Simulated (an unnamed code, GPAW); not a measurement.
# Dielectric function and optical constants of BeH2S2 (model structure), part 2 of 2

Aim: the dielectric function of BeH2S2 (model structure), and the optical constants that follow from it. The structure is a model built here, which may or may not match a known phase. It was built so: All Mg replaced by Be and O replaced by S in the C2/m structure of MgH2O2. The cell is first relaxed with the unnamed code.

GPAW 26.7.0; DFT, RPBE, plane-wave PAW (GPAW data sets), scalar-relativistic, RPA, optical limit.

So far: Set-up; Relaxation.

## (3) Ground state

First the ground state: is it a metal or has it a gap?

This step: DFT, RPBE, plane-wave PAW (GPAW data sets), scalar-relativistic, ground state (GPAW 26.7.0).

Contents of gs.py:

```python
from ase import Atoms
from ase.dft.bandgap import bandgap
from gpaw import GPAW, PW, FermiDirac

atoms = Atoms(['S', 'S', 'Be', 'H', 'H'],
              cell=[[3.10721420, -1.79432976, 0.02081517],
                    [3.10721420, 1.79432976, 0.02081517],
                    [0.03648813, 0.00000000, 7.62257862]],
              scaled_positions=[[0.66466727, 0.66466727, 0.14761598],
                                [0.33533273, 0.33533273, 0.85238402],
                                [0.00000000, 0.00000000, 1.00000000],
                                [0.66228474, 0.66228474, 0.32552097],
                                [0.33771526, 0.33771526, 0.67447903]],
              pbc=[True, True, True])
atoms.calc = GPAW(mode=PW(450), xc='RPBE', kpts={'size': (7, 7, 3), 'gamma': True},
                  occupations=FermiDirac(0.05), maxiter=150, txt='gs.txt')
print('energy (eV)', atoms.get_potential_energy())
print('Fermi level (eV)', atoms.calc.get_fermi_level())
print('valence electrons', atoms.calc.get_number_of_electrons())
print('gap (eV)', bandgap(atoms.calc, output=None)[0])
print('direct gap (eV)', bandgap(atoms.calc, direct=True, output=None)[0])
atoms.calc.write('gs.gpw')
```

Launch:

```bash
OMP_NUM_THREADS=1 python gs.py
```

Numbers of over 12 decimals in the logs are rounded to 6 here.

Output:

```text
__  _  _
 | _ |_)|_||  |
 |__||  | ||/\| - 26.7.0

Versions:
  Python: 3.12.14
  ASE:    3.29.0
  Numpy:  2.5.5
  Scipy:  1.18.1
  Libxc:  7.0.0

Input parameters:
  mode=PW(ecut=450.000000),
  kpts=MonkhorstPack(size=(7, 7, 3), gamma=True),
  maxiter=150,
  occupations=Occupations(name='fermi-dirac', width=0.05, fixmagmom=False),
  xc=XC(name='RPBE')

Diagonalizing LCAO Hamiltonian
Converting LCAO to pw mode

       Be

            S

            H

                 H

                 S

Atoms  # Å, Bohr magnetons
|   | symbol |        x |         y |        z |    initial magnetic moments |
| 0 |      S | 4.135913 | -0.000000 | 1.152885 | ( 0.0000,  0.0000,  0.0000) |
| 1 |      S | 2.115003 | -0.000000 | 6.511324 | ( 0.0000,  0.0000,  0.0000) |
| 2 |     Be | 0.036488 |  0.000000 | 7.622579 | ( 0.0000,  0.0000,  0.0000) |
| 3 |      H | 4.127599 | -0.000000 | 2.508880 | ( 0.0000,  0.0000,  0.0000) |
| 4 |      H | 2.123318 | -0.000000 | 5.155329 | ( 0.0000,  0.0000,  0.0000) |

Unit cell  # Å
| periodic |        x |         y |        z |  lengths |    angles |
|      yes | 3.107214 | -1.794330 | 0.020815 | 3.588152 | 89.430115 |
|      yes | 3.107214 |  1.794330 | 0.020815 | 3.588152 | 89.430115 |
|      yes | 0.036488 |  0.000000 | 7.622579 | 7.622666 | 60.009364 |

Number of symmetries: 4
Symmetry operations  # r_c * U_cc + t_c -> r_c
|   | kind |            matrix            |
| 0 |  E   |  1, 0, 0,  0, 1, 0,  0, 0, 1 |
| 1 |  σ   |  0, 1, 0,  1, 0, 0,  0, 0, 1 |
| 2 |  C2  |  0,-1, 0, -1, 0, 0,  0, 0,-1 |
| 3 |  i   | -1, 0, 0,  0,-1, 0,  0, 0,-1 |

BZ-sampling:
  Number of BZ points: 147
  Number of IBZ points: 44

  Monkhorst-Pack size: [7, 7, 3]
  Monkhorst-Pack shift: [0, 0, 0]

K-points  # in reciprocal-cell coordinates
|     |                                coordinates |     weight |
|   0 | (  0.00000000,   0.00000000,   0.00000000) | 0.00680272 |
|   1 | (  0.00000000,   0.00000000,   0.33333333) | 0.01360544 |
|   2 | (  0.14285714,  -0.14285714,   0.00000000) | 0.01360544 |
|   3 | (  0.14285714,  -0.14285714,   0.33333333) | 0.02721088 |
|   4 | (  0.14285714,   0.00000000,  -0.33333333) | 0.02721088 |
|   5 | (  0.14285714,   0.00000000,   0.00000000) | 0.02721088 |
|   6 | (  0.14285714,   0.00000000,   0.33333333) | 0.02721088 |
|   7 | (  0.14285714,   0.14285714,  -0.33333333) | 0.01360544 |
|   8 | (  0.14285714,   0.14285714,   0.00000000) | 0.01360544 |
|   9 | (  0.14285714,   0.14285714,   0.33333333) | 0.01360544 |
| ... |                                            |            |
|  43 | (  0.42857143,   0.42857143,   0.33333333) | 0.01360544 |

Plane wave coefficients: 1862
Cutoff: 450.000000 eV

Spin-components: 1 (collinear spins)
Bands:           14
Projectors:      19
Spin-degeneracy: 2
Datatype:        complex128

Parallelization:
  kpt:    1
  domain: 1
  band:   1

Density:
  Valence electrons: 16.0
  Components: 1
  Grid points: [18 18 40]
  Charge: 0.0  # |e|

Potential:
  Grid points: [18 18 40]

species:
  S:
    name:    Sulfur
    id:
    Z:       16.0
    valence: 6
    core:    10
    charge:  0.0  # [|e|]
    compensation charges:
      type: gauss
      rc: 0.24  # [Å]
      lmax: 2
    cutoffs:
      filter: 1.77  # [Å]
      core: 1.66  # [Å]
    projectors
    | kind |    occ | energy [eV] | rcut [Å] |
    |   3s |  2.000 |     -17.247 |    0.974 |
    |   3p |  4.000 |      -6.991 |    0.979 |
    |    s |        |       9.964 |    0.974 |
    |    p |        |      20.220 |    0.979 |
    |    d |        |       0.000 |    0.900 |

    Using partial waves for S as LCAO basis

  Be:
    name:    Beryllium
    id:
    Z:       4.0
    valence: 2
    core:    2
    charge:  0.0  # [|e|]
    compensation charges:
      type: gauss
      rc: 0.25  # [Å]
      lmax: 2
    cutoffs:
      filter: 1.42  # [Å]
      core: 1.77  # [Å]
    projectors
    | kind |    occ | energy [eV] | rcut [Å] |
    |   2s |  2.000 |      -5.629 |    0.794 |
    |   2p |  0.000 |      -2.014 |    0.794 |
    |    s |        |      21.582 |    0.794 |

    Using partial waves for Be as LCAO basis

  H:
    name:    Hydrogen
    id:
    Z:       1.0
    valence: 1
    core:    0
    charge:  0.0  # [|e|]
    compensation charges:
      type: gauss
      rc: 0.15  # [Å]
      lmax: 2
    cutoffs:
      filter: 0.85  # [Å]
      core: 0.53  # [Å]
    projectors
    | kind |    occ | energy [eV] | rcut [Å] |
    |   1s |  1.000 |      -6.572 |    0.476 |
    |    s |        |      20.639 |    0.476 |
    |    p |        |       0.000 |    0.476 |

    Using partial waves for H as LCAO basis

Reference energy: -22147.521642  # eV

eigensolver:
  PPCG
  Converge bands: occupied
  niter=2

density mixing:
  MSR1-Mixer
  Pratt-step length: 0.05
  Maximum mixing coefficient: 0.75
  Old densities: 10
  SVD Regularization: 0.005
  Good broyden scale: 1.0
  Trust region scale: 1.0
  Backstep threshold: 4.0
  History deletion threshold: 6.0
  Fourier metric: weight=20.0, sigma=0.015

occupation numbers:
  Fermi-Dirac:
    width: 0.0500  # eV

poisson solver:
  ecut: 3600.000000  # eV

xc functional:
  name: RPBE with 2 nearest neighbor stencil

convergence criteria:
- Maximum [total energy] change in last 3 cyles: 0.0005 eV / valence electron
- Maximum integral of absolute [dens]ity change: 0.0001 electrons / valence electron
- Maximum integral of absolute [eigenst]ate change: 4e-08 eV^2 / valence electron
maximum number of iterations: 150

SCF iterations
|iter     |      energy | eigst |  dens |
|iter:   1||  -19.307429 | +0.25 |       |
|iter:   2||  -19.265524 | -1.55 | -0.89 |
|iter:   3||  -18.922461 | -1.72 | -0.92 |
|iter:   4||  -18.907745 | -1.74 | -1.45 |
|iter:   5||  -18.872414 | -2.46 | -1.65 |
|iter:   6||  -18.874869 | -3.96 | -2.11 |
|iter:   7||  -18.875002c| -5.07 | -2.80 |
|iter:   8||  -18.875005c| -6.35 | -3.53 |
|iter:   9||  -18.875005c| -7.56c| -4.31c|

Converged in 9 steps
Energy contributions relative to reference atoms: (reference = -22147.521642)

Energy contributions:
  Kinetic:          19.088605
  Coulomb:         -19.854577
  Zero:              0.043354
  External:          0.000000
  Xc:              -18.152387
  Entropy:          -0.000000
  Spinorbit:         0.000000
  ----------------------------
  Free energy:     -18.875005
  Extrapolated:    -18.875005

dipole moment: (-6.621547, -0.000000, -8.118636)  # |e|*Ang

Fermi level: 2.580
Eigenvalues  # (at kpt = [0.000, 0.000, 0.000])
| band index |      eig [eV] | occ [0-2] |
|          0 |       -12.558 |     2.000 |
|          1 |       -11.224 |     2.000 |
|          2 |        -5.616 |     2.000 |
|          3 |        -2.484 |     2.000 |
|          4 |         0.746 |     2.000 |
|          5 |         0.747 |     2.000 |
|          6 |         1.020 |     2.000 |
|          7 |         1.024 |     2.000 |
|          8 |         3.892 |     0.000 |
|          9 |         5.106 |     0.000 |
|         10 |         7.010 |     0.000 |
|         11 |         7.152 |     0.000 |
|         12 |         7.157 |     0.000 |
|         13 |         9.045 |     0.000 |

Gap: 2.503 eV
Transition (v -> c):
  (s=0, k=22, n=7, [0.29, 0.29, 0.00]) -> (s=0, k=0, n=8, [0.00, 0.00, 0.00])
Direct/indirect transitions are different
Direct gap: 2.838 eV
Transition at: (s=0, k=5, n=7, [0.14, 0.00, 0.00])

--- standard output ---
energy (eV) -18.875005
Fermi level (eV) 2.579963
valence electrons 16.0
gap (eV) 2.502640
direct gap (eV) 2.837549
```

This step gave:

| Item | Value |
| --- | --- |
| energy | -18.88 eV |
| Fermi energy | 2.580 eV |
| gap on the k-mesh | 2.503 eV |
| direct gap on the mesh | 2.838 eV |
| electrons | 16 |

There is a gap, 2.50 eV on this mesh (points off the mesh can give less), so no carriers' term is needed.

## (4) Bands for the response

At the fixed density, many empty bands are solved on the mesh of the response, since the spectrum sums over them.

This step: DFT, RPBE, plane-wave PAW (GPAW data sets), scalar-relativistic, bands at fixed density (GPAW 26.7.0).

Contents of nscf.py:

```python
from ase.dft.bandgap import bandgap
from gpaw import GPAW, FermiDirac

calc = GPAW('gs.gpw').fixed_density(kpts={'size': (8, 8, 4), 'gamma': True}, nbands=43, convergence={'bands': 37},
                                    occupations=FermiDirac(0.001), txt='nscf.txt')
print('gap (eV)', bandgap(calc, output=None)[0])
print('direct gap (eV)', bandgap(calc, direct=True, output=None)[0])
print('top band over the Fermi level (eV)', min(calc.get_eigenvalues(kpt=k)[36] for k in range(len(calc.get_ibz_k_points()))) - calc.get_fermi_level())
calc.write('full.gpw', mode='all')
```

Launch:

```bash
OMP_NUM_THREADS=1 python nscf.py
```

Output:

```text
Diagonalizing LCAO Hamiltonian
Converting LCAO to pw mode
convergence criteria:
- Maximum integral of absolute [eigenst]ate change: 4e-08 eV^2 / valence electron
maximum number of iterations: 150

SCF iterations
|iter     |      energy | eigst |  dens |
|iter:   1||             | +3.48 |       |
|iter:   2||             | +2.15 |       |
|iter:   3||             | +1.12 |       |
|iter:   4||             | +0.14 |       |
|iter:   5||             | -0.74 |       |
|iter:   6||             | -1.55 |       |
|iter:   7||             | -2.44 |       |
|iter:   8||             | -3.24 |       |
|iter:   9||             | -4.12 |       |
|iter:  10||             | -4.93 |       |
|iter:  11||             | -5.82 |       |
|iter:  12||             | -6.60 |       |
|iter:  13||             | -7.18 |       |
|iter:  14||             | -7.71c|       |
SCF steps: 14
  __  _  _
 | _ |_)|_||  |
 |__||  | ||/\| - 26.7.0

Versions:
  Python: 3.12.14
  ASE:    3.29.0
  Numpy:  2.5.5
  Scipy:  1.18.1
  Libxc:  7.0.0

Input parameters:
  mode=PW(ecut=450.000000),
  convergence={'bands': 37},
  gpts=array([18, 18, 40]),
  kpts=MonkhorstPack(size=(8, 8, 4), gamma=True),
  maxiter=150,
  nbands=43,
  occupations=Occupations(name='fermi-dirac', width=0.001, fixmagmom=False),
  parallel={},
  xc=XC(name='RPBE')

--- standard output ---
gap (eV) 2.483472
direct gap (eV) 2.804386
top band over the Fermi level (eV) 20.727018
```

Read-outs, printed or worked out from the files:

| Property | Result |
| --- | --- |
| gap on the k-mesh | 2.483 eV |
| direct gap on the mesh | 2.804 eV |

## (5) Dielectric function, RPA

Local fields let the induced charge screen the field inside the cell, which as a rule lowers ε, most along directions where the density is uneven.

This step: DFT, RPBE, plane-wave PAW (GPAW data sets), scalar-relativistic, RPA, optical limit (GPAW 26.7.0).

Contents of df.py:

```python
from gpaw.response.df import DielectricFunction

df = DielectricFunction('full.gpw', frequencies={'type': 'nonlinear', 'domega0': 0.03, 'omega2': 8},
                        ecut=50,
                        eta=0.2,
                        nbands=37,
                        txt='df.txt')
for direction in ['x', 'y', 'z']:
    df.get_dielectric_function(xc='RPA', direction=direction, filename=f'df_{direction}.csv')
```

Launch:

```bash
OMP_NUM_THREADS=1 python df.py
```

Output:

```text
Using integrator: PointIntegrator
NonLinearFrequencyDescriptor(from 0.000 to 39.119 eV, 432 points)
Nonperiodic BCs:  [False False False]
Using integrator: PointIntegrator
NonLinearFrequencyDescriptor(from 0.000 to 39.119 eV, 432 points)
Nonperiodic BCs:  [False False False]

Calculating chi0 body with:
    Ground state adapter containing:
    Number of spins: 1
    Number of kpoints: 256
    Number of irreducible kpoints: 78
    Number of completely occupied states: 8
    Number of partially occupied states: 8

    Linear response parametrization:
    q_c: [0.0, 0.0, 0.0]
    Number of frequency points: 432
    Planewave cutoff: 50.0
    Number of bands: 37
    Number of planewaves: 69
    Broadening (eta): 0.2

Integrating chi0 body.

Symmetries of q_c:
    Direct symmetries (Uq -> q): 4
    Indirect symmetries (TUq -> q): 0
In total 4 allowed symmetries.

78 groups of equivalent kpoints. 69.53125% reduction.

Integral kind: spectral function

Calculating chi0 optical extensions with:
    Ground state adapter containing:
    Number of spins: 1
    Number of kpoints: 256
    Number of irreducible kpoints: 78
    Number of completely occupied states: 8
    Number of partially occupied states: 8

    Linear response parametrization:
    Number of frequency points: 432
    Planewave cutoff: 50.0
    Number of bands: 37
    Number of planewaves: 69
    Broadening (eta): 0.2
Integrating chi0 head and wings.

Symmetries of q_c:
    Direct symmetries (Uq -> q): 4
    Indirect symmetries (TUq -> q): 0
In total 4 allowed symmetries.

78 groups of equivalent kpoints. 69.53125% reduction.

Integral kind: spectral function wings
```

Read-outs, printed or worked out from the files:

| Item | Value |
| --- | --- |
| electronic dielectric constant ε∞, mean over x, y and z (by symmetry where fewer were run) | 3.363 |
| centre of weight of the strongest loss peak in the window | 16.93 eV |

The Im ε has structure finer than the step of the table below, so its rows give means over 1 eV, whole bins alone (the curve runs from 0 to 20.7 eV). Peaks (eV: height): E ∥ x or y 4.5: 3.17, 6.4: 7.92, 7.7: 5.47; E ∥ z 7.7: 1.63, 8.8: 2.32, 13.3: 3.03.

Sum at mesh points, not converged in k; values under the direct gap are tails of Lorentzian lines. Table of Im ε by photon energy; means over each step:

```tsv
photon energy (eV)	E ∥ x or y	E ∥ z
1	0.0345	0.00823
2	0.114	0.0198
3	0.724	0.0541
4	1.68	0.290
5	1.92	0.478
6	4.72	0.736
7	5.05	1.32
8	4.13	1.48
9	2.25	2.19
10	1.91	2.01
11	1.76	2.56
12	1.40	2.66
13	1.17	2.86
14	1.15	2.58
15	0.989	1.77
16	0.581	1.24
17	0.488	0.889
18	0.402	0.640
19	0.382	0.555
20	0.353	0.465
```

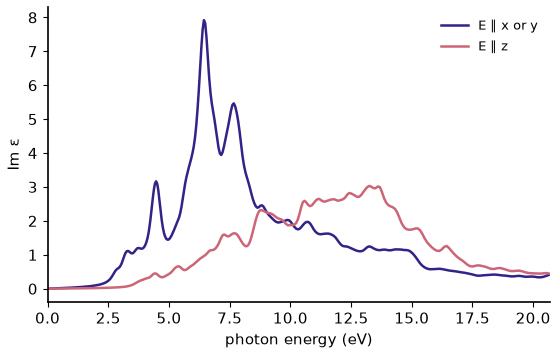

Im ε against photon energy.

The reflectivity at normal incidence has structure finer than the step of the table below, so its rows give means over 1 eV, whole bins alone (the curve runs from 0 to 20.7 eV). Peaks (eV: height): E ∥ x or y 4.4: 19.0, 6.5: 33.1, 8.0: 34.0, 10.9: 19.1, 15.3: 22.3; E ∥ z 8.7: 13.0, 14.5: 25.3, 15.5: 26.1, 16.9: 25.0.

Sum at mesh points, not converged in k. The reflectivity at normal incidence by photon energy; means over each step:

```tsv
photon energy (eV)	E ∥ x or y (%)	E ∥ z (%)
1	10.6	5.37
2	11.7	5.66
3	13.9	6.31
4	16.2	7.20
5	15.2	7.67
6	24.4	8.67
7	26.4	10.1
8	30.9	9.76
9	22.1	12.1
10	17.2	10.8
11	17.3	13.5
12	17.2	14.5
13	13.0	17.4
14	13.1	23.0
15	18.7	23.0
16	14.2	22.5
17	10.1	23.9
18	6.31	16.6
19	4.75	13.0
20	3.37	10.3
```

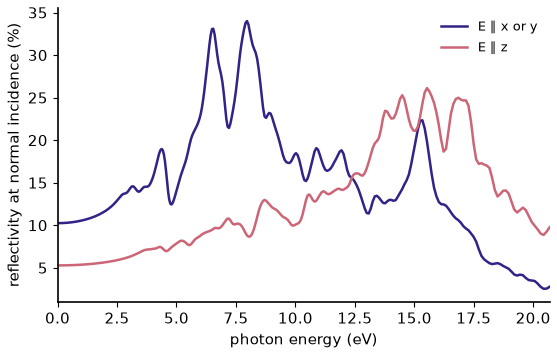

Reflectivity at normal incidence, plotted against photon energy.

The Im ε, E ∥ x or y has structure finer than the step of the table below, so its rows give means over 2 eV, whole bins alone (the curve runs from 0 to 20.7 eV). Peaks (eV: height): without local fields 4.5: 3.39, 6.4: 11.2, 7.6: 6.58; with local fields 4.5: 3.17, 6.4: 7.92, 7.7: 5.47.

Sum at mesh points, not converged in k; values under the direct gap are tails of Lorentzian lines. The Im ε, E ∥ x or y by photon energy; means over each step:

```tsv
photon energy (eV)	without local fields	with local fields
2	0.189	0.184
4	1.65	1.59
6	5.68	4.26
8	4.29	3.75
10	2.52	1.95
12	1.74	1.39
14	1.17	1.16
16	0.516	0.632
18	0.380	0.414
```

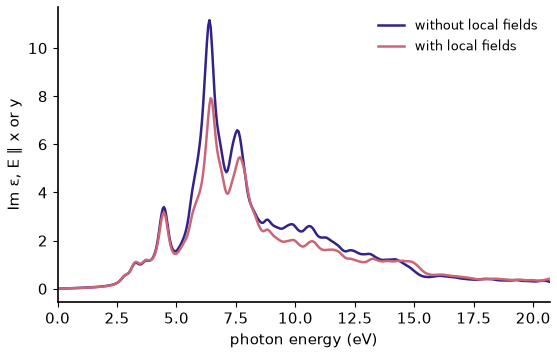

Im ε, E ∥ x or y against photon energy.

The loss function −Im 1/ε at q → 0 has structure finer than the step of the table below, so its rows give means over 2 eV, whole bins alone (the curve runs from 0 to 20.7 eV). Peaks (eV: height): E ∥ x or y 15.7: 1.71; E ∥ z 19.7: 1.77.

Sum at mesh points, not converged in k; values under the direct gap are tails of Lorentzian lines. Table of loss function −Im 1/ε at q → 0 by energy loss; means over each step:

```tsv
energy loss (eV)	E ∥ x or y	E ∥ z
2	0.00916	0.00302
4	0.0663	0.0288
6	0.101	0.0719
8	0.278	0.140
10	0.510	0.212
12	0.725	0.278
14	0.837	0.407
16	1.51	0.762
18	1.34	1.50
```

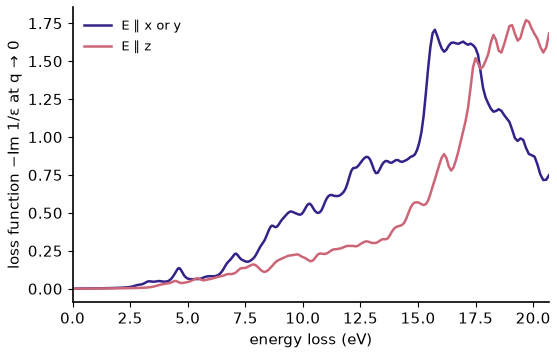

Loss function −Im 1/ε at q → 0, plotted against energy loss.

From ε follow the optical constants at some laser and lamp lines:

```tsv
wavelength (nm)	n xy	k xy	R (%) xy	1/α xy	n z	k z	R (%) z	1/α z
1064	1.97	0.010	10.7	8.2 µm	1.61	0.003	5.4	28 µm
633	2.03	0.024	11.6	2.1 µm	1.62	0.006	5.6	8.7 µm
532	2.09	0.039	12.4	1.1 µm	1.63	0.008	5.8	5.6 µm
450	2.17	0.112	13.7	320 nm	1.65	0.011	6.1	3.3 µm
365	2.16	0.249	14.0	117 nm	1.70	0.027	6.7	1.1 µm
308	2.27	0.283	15.8	86 nm	1.73	0.085	7.2	287 nm
248	2.13	0.343	14.0	58 nm	1.77	0.123	7.8	160 nm
```

Below the direct gap, k and the depth come from the tails of the Lorentzian lines, not from transitions.

Rows near the edge hang on the gap, which this functional as a rule makes too small, and phonon-assisted absorption is left out.

## (6) What came out

```json
{
  "electronic dielectric constant ε∞, mean over x, y and z (by symmetry where fewer were run) (RPA)": "3.36",
  "centre of weight of the strongest loss peak in the window, first axis": "16.9 eV"
}
```

In words: At this level (RPBE, RPA) BeH2S2 has a mean ε∞ = 3.36 and n = 1.95 at 1550 nm (E ∥ x). The cell grew by 60.6 % in volume. On the mesh the gap is 2.48 eV and the least direct gap 2.80 eV, so on this mesh the band edges lie at different points. Local fields change the static value along x from 4.23 to 3.77 (-11 %). The static values by axis are 3.77 (xy), 2.55 (z). Excitons and phonon-assisted transitions are missing; RPBE gaps are as a rule too small, which pulls the onset down and ε∞ up. The curves end at 21 eV, about where the summed bands run out. The cell grew by 61 % in the relaxation, which can come from the guessed start or, where layers or molecules are weakly bound, from the missing dispersion term; a larger cell lowers ε. The sum runs over mesh points 0.25 Å⁻¹ apart with no interpolation, so peaks are partly noise of the mesh and static values carry its error.

[Machine, clock and banner lines and Python warnings are left out of the logs.]

[Logs are printed without paths, hosts, clocks, repeated set-up lines and the standing remarks that a program may print on its own settings, such as how far it seeks lower states.]

[Hosts, paths, dates, database ids (printed as entryN), source tags and the programs' standing remarks are cut or masked in the printed files.]
